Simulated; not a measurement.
# Single-point calculation, with input and output: Au2S

- system: Au2S (6 atoms in the cell)
- method: DFT PBE, scalar-relativistic, plane waves, PAW, no spin polarisation

The structure derives from an entry of the Crystallography Open Database. Figures and captions count atoms from 1; the log counts them from 0 in places.

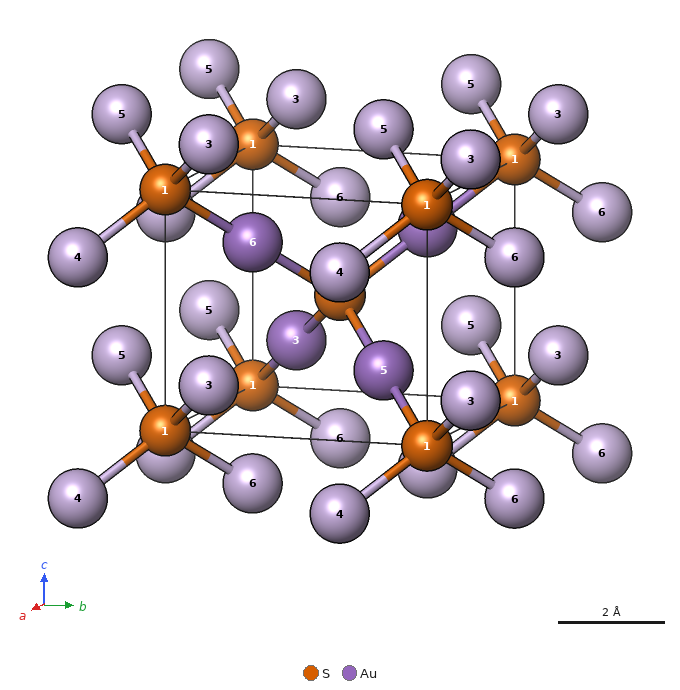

**Figure 1.** The input geometry (ball-and-stick view of the cell of the calculation, seen slightly off an axis; neighbours outside the cell are drawn fainter; atoms are numbered from 1 in the order of the input). Near neighbours in the crystal (not all of them lie inside the picture): S has 4 Au at 2.19 Å; Au has 2 S at 2.19 Å.

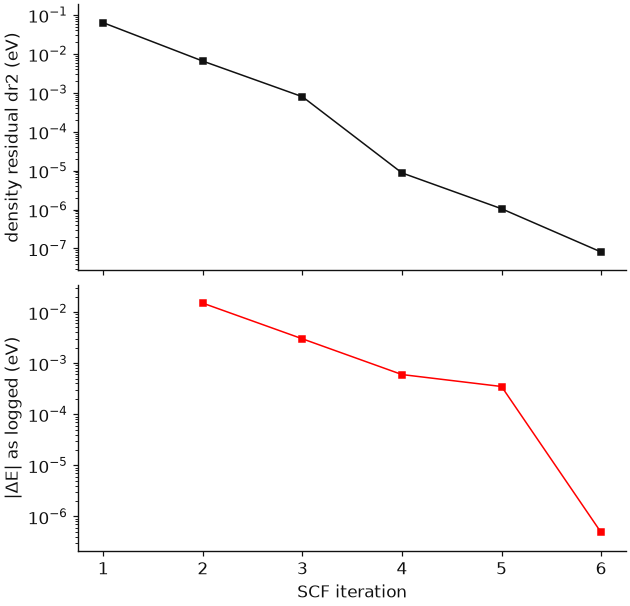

**Figure 2.** Convergence of the self-consistent field: density residual dr2 and size of the energy change against the SCF iteration. The residual falls at every step.

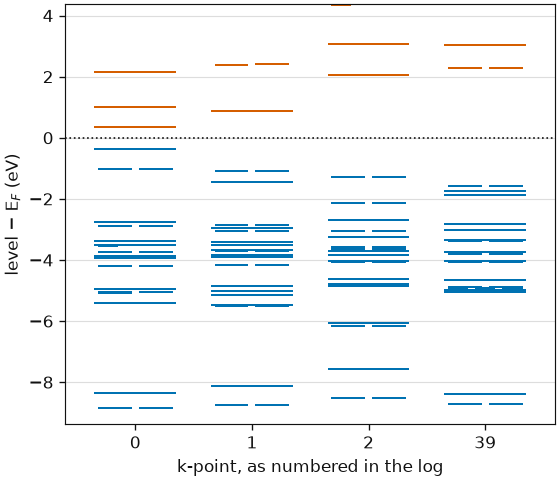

**Figure 3.** Kohn–Sham levels near the Fermi level (dotted) at the few k-points that the log prints; levels within 0.02 eV of each other stand side by side. Among these points the highest filled and lowest empty levels are 0.74 eV apart, which is the gap on the mesh.

These pictures come from the run below.

**The input**
```yaml
crystal:
  lattice:
    - [5.2374883181, 0.0, 0.0]
    - [0.0, 5.2374883181, 0.0]
    - [0.0, 0.0, 4.6425096451]
  atoms:
    - { symbol: S, position: [0.0, 0.0, 0.0] }
    - { symbol: S, position: [0.5, 0.5, 0.5] }
    - { symbol: Au, position: [0.25, 0.25, 0.25] }
    - { symbol: Au, position: [0.25, 0.75, 0.75] }
    - { symbol: Au, position: [0.75, 0.75, 0.25] }
    - { symbol: Au, position: [0.75, 0.25, 0.75] }
basis:
  ecutwfc: 280.0
kpoints:
  mp_grid: { grid: [6, 6, 6] }
hamiltonian:
  xc: pbe
scf:
  occupations: { method: gaussian, width: 0.05 }
output:
  forces: true
  stress: true
  eigenvalues: true
```

Run as:
```bash
dft run input.yaml --threads 2 --pin off --max-ram 4096MiB --backend cpu --events-out ev --progress --plain --runs-dir out
```

**Output**
```
Warning: basis.ecutwfc = 280 eV is below the records' recommended 420 eV, and the density's cutoff is lower with it unless basis.ecutrho_ratio is high enough to keep the records' density cutoff: compare with a run at a higher cutoff
Engine: dft, aarch64-unknown-linux-gnu
Pseudopotentials: kind: paw
Pseudopotential: S, paw, valence charge 6, recommended cutoff 420 eV (normal), S.paw
Pseudopotential: Au, paw, valence charge 19, recommended cutoff 420 eV (normal), Au.paw
Functional definition: PBE
  parameter kappa = 0.804
  parameter beta = 0.06672455060314922
  exchange = pbe_x(kappa = kappa, mu = beta*pi^2/3)
  correlation = pbe_c(beta = beta)
Crystal: 6 atoms, lattice volume = 127.350 Å³
Basis set: ecut = 280 eV, 1349 PW (Γ), exchange–correlation on 60×60×54 points (8 copies of the dense FFT grid, shifted against one another)
Bands: 53, of which v1, the nominal top of the filled ones, is band 44 counted from 1 (43 counted from 0)
Symmetry: 16 space group operations
Space group: P42/nnm (ITA 134), of the structure as read, at distance tolerance 5.0e-5 Å
k-points: 40 of 216
Non-local potential: S, projectors of the file, l = 0: 2, l = 1: 2, l = 2: 2
Non-local potential: Au, projectors of the file, l = 0: 3, l = 1: 2, l = 2: 2, l = 3: 1
PAW form: soft (Blöchl's): semilocal exchange-correlation on the pseudo side does not see the compensation charge
PAW one-centre angular grid: S, 110 points (default); XC on 64 Gauss nodes
PAW one-centre angular grid: Au, 590 points (default); XC on 64 Gauss nodes
Initial density: superposition of atomic densities (neutral atoms: chi_scale 0, normalization atom), corrected by the library's trained network
Initial wavefunctions: pseudopotential atomic-orbital guess
Functional: x = pbe(κ = 0.804, μ = 0.2195149727645171), c = pbe(β = 0.06672455060314922)
SCF iter   1: F=—  HF=-54399.513586 eV  |F-HF|=—  |Δ(HF+E_count)|=         —  Δρ=1.09e-2  dr2=6.32e-2  ethr=1.77e-3  ⟨swp⟩=7.2  Hψ=8374  notcnv=0  defer=14
preconditioner: auto → Resta (q_TF=auto, 2.565 Å⁻¹)  ε∞=7.4  [insulator: Δε(μ)=0.692 eV  Ē_g=9.714 eV  σ=0.050 eV  W_gap=1.00  n_scr=30 (ndim 8)  ℏωp=24.6 eV  f_vac=0.018  D(μ)=0.00/eV (n_scr^D=0)  ε∞_Penn≈7.4]
SCF iter   2: F=—  HF=-54399.498655 eV  |F-HF|=—  |Δ(HF+E_count)|=   1.49e-2  Δρ=4.50e-3  dr2=6.53e-3  ethr=7.18e-5  ⟨swp⟩=2.9  Hψ=4383  notcnv=0  defer=108
SCF iter   3: F=—  HF=-54399.501644 eV  |F-HF|=—  |Δ(HF+E_count)|=   2.99e-3  Δρ=1.48e-3  dr2=7.94e-4  ethr=7.42e-6  ⟨swp⟩=2.8  Hψ=3804  notcnv=0  defer=68
automatic band count: iteration 3 solves 52 bands in place of 53: the levels show a gap, and the empty bands left out lie too high to hold charge; the band table lists the bands solved (type scf.n_extra_bands for more)
SCF iter   4: F=—  HF=-54399.502242 eV  |F-HF|=—  |Δ(HF+E_count)|=   5.98e-4  Δρ=9.57e-5  dr2=8.74e-6  ethr=9.02e-7  ⟨swp⟩=2.0  Hψ=3046  notcnv=0  defer=68
SCF iter   5: F=—  HF=-54399.501893 eV  |F-HF|=—  |Δ(HF+E_count)|=   3.49e-4  Δρ=2.50e-5  dr2=1.05e-6  ethr=9.93e-9  ⟨swp⟩=2.1  Hψ=3740  notcnv=0  defer=68
SCF iter   6: F=-54399.501894 eV  HF=-54399.501894 eV  |F-HF|=2.84e-8  |Δ(HF+E_count)|=   4.87e-7  Δρ=6.97e-6  dr2=8.12e-8  ethr=1.14e-10  ⟨swp⟩=6.9  Hψ=9351  notcnv=0
SCF 1 converged in 6 iterations: F = -54399.501894 eV  dr2 = 8.12e-8
  greatest PAW one-centre occupation: 1.001 electrons in one spin orbital (limit 2), on the Au atom at site 5 (counted from 0), in its partial waves of l = 0
SCF converged after 6 iterations
Free energy (F): -54399.501894 eV
Harris-Foulkes:  -54399.501894 eV  (|F-HF|=2.84e-8)
Internal energy: -54399.501894 eV  (E = F + TS)
E sigma→0 (E₀):  -54399.501894 eV
Fermi energy:    12.315213 eV
--- Per-component energies (eV) ---
  E_band       = -1410.284511
  E_kinetic    = 2668.335985
  E_local      = -10096.490858  (includes V_loc(G=0)·N_el)
  E_nonlocal   = 333.314030
  E_hartree    = 4212.366831
  E_xc         = -1115.340332
  E_vxc        = -1287.515738  (∫ρ·V_xc dr)
  E_paw        = -40022.079687  (= ΣΔE_a)
  E_vpaw       = -1452.676915  (= ΣTr[D̂ρ^β])
  E_aug_tail   = 0.009925  (compensation charges beyond the density's cutoff)
  E_ewald      = -10379.617789
  E_smearing   = -0.000000  (= −TS)
  E_closure    = 0.000000  (closes the sum)
  Σ components = -54399.501894   (vs F -54399.501894, Δ=0.00e0)
--- Forces (eV/Å), atoms counted from 1 ---
  atom   1  S      0.00000000     0.00000000     0.00000000
  atom   2  S      0.00000000     0.00000000     0.00000000
  atom   3  Au     0.00000000    -0.00000000     0.00000000
  atom   4  Au     0.00000000    -0.00000000     0.00000000
  atom   5  Au     0.00000000     0.00000000     0.00000000
  atom   6  Au     0.00000000    -0.00000000     0.00000000
  max |Σ_I F_I| component: 3.98e-28 eV/Å
--- Stress (GPa, compression-positive) ---
       18.371853       0.000000       0.000000
        0.000000      18.371853       0.000000
        0.000000       0.000000      16.804706
  P = ⅓ Tr σ = 17.8495 GPa (178.495 kbar)
--- Band table (eV; the first three rows and the last of 40) ---
  k-point 0: bands = ["-93.2746", "-93.2745", "-93.2745", "-93.2742", "-45.1152", "-45.0973", "-45.0966", "-45.0966", "-44.4783", "-44.4718", "-44.4685", "-44.4685", "-44.4675", "-44.4639", "-44.4609", "-44.4609", "-3.7229", "-1.8063", "3.4839", "3.4839", "3.9649", "6.9038", "7.2373", "7.2568", "7.2597", "7.2597", "7.3769", "8.1023", "8.1023", "8.3936", "8.4469", "8.5647", "8.5647", "8.7779", "8.7950", "8.7950", "8.8155", "8.9529", "9.4437", "9.4437", "9.5718", "11.2938", "11.2938", "11.9475", "12.6829", "13.3300", "14.4733", "18.0051", "18.9281", "18.9281", "18.9813", "18.9813"]
  k-point 1: bands = ["-93.2747", "-93.2744", "-93.2744", "-93.2743", "-45.1139", "-45.0986", "-45.0986", "-45.0972", "-44.4758", "-44.4738", "-44.4678", "-44.4678", "-44.4675", "-44.4647", "-44.4647", "-44.4624", "-3.6190", "-1.9731", "3.5760", "3.5760", "4.1806", "6.7960", "6.7960", "6.8433", "7.1703", "7.3066", "7.4643", "8.1454", "8.1454", "8.4226", "8.4792", "8.5974", "8.5974", "8.6434", "8.8161", "8.8925", "9.2595", "9.2595", "9.3786", "9.4552", "9.4552", "10.8605", "11.2219", "11.2219", "13.1772", "14.7045", "14.7199", "17.6352", "17.6352", "17.8125", "19.1394", "19.2148"]
  k-point 2: bands = ["-93.2746", "-93.2744", "-93.2744", "-93.2744", "-45.1088", "-45.1002", "-45.0982", "-45.0982", "-44.4720", "-44.4708", "-44.4675", "-44.4666", "-44.4663", "-44.4663", "-44.4650", "-44.4650", "-3.3220", "-2.3879", "3.7996", "3.7996", "4.7488", "6.1425", "6.1425", "6.2599", "7.4718", "7.5214", "7.6843", "8.2345", "8.2345", "8.2909", "8.4793", "8.6101", "8.6760", "8.6760", "8.7542", "8.7543", "9.0641", "9.2559", "9.2559", "9.6297", "10.1782", "10.1782", "11.0445", "11.0445", "14.3541", "15.3935", "16.6707", "16.6847", "16.6847", "17.3226", "17.5295", "18.2619"]
  k-point 39: bands = ["-93.2745", "-93.2745", "-93.2745", "-93.2745", "-45.1154", "-45.1000", "-45.1000", "-45.0978", "-44.4756", "-44.4756", "-44.4741", "-44.4681", "-44.4669", "-44.4656", "-44.4654", "-44.4654", "-3.5612", "-1.8930", "3.5898", "3.5898", "3.9322", "7.2701", "7.3234", "7.3797", "7.3966", "7.3966", "7.4475", "7.4475", "7.6662", "8.2335", "8.2335", "8.2854", "8.5002", "8.5002", "8.5621", "8.9319", "8.9319", "8.9604", "9.3099", "9.4960", "10.4487", "10.5599", "10.7500", "10.7500", "14.5919", "14.5919", "15.3596", "17.5409", "17.7898", "17.8641", "17.8641", "18.2499"]
```

**Results in brief**

| quantity | value |
| --- | --- |
| outcome | converged |
| space group (tolerance 0.01 Å) | P4₂/nnm (134) |
| electrons treated | 88 |
| free energy | −54399.5019 eV |
| Fermi energy | 12.315 eV |
| gap on the k-point mesh | 0.74 eV |
| pressure | 17.85 GPa |
| largest force (length of the vector) | under 0.001 eV/Å |
| hardware | 2 threads of Arm Neoverse V2, 24 GiB of memory available, shared host |
| wall time | 3.2 s (CPU time 6.3 s) |
| peak memory | 0.4 GiB |

The program warns: the cutoff is below the recommended one. Spin–orbit coupling is left out, which matters for Au.
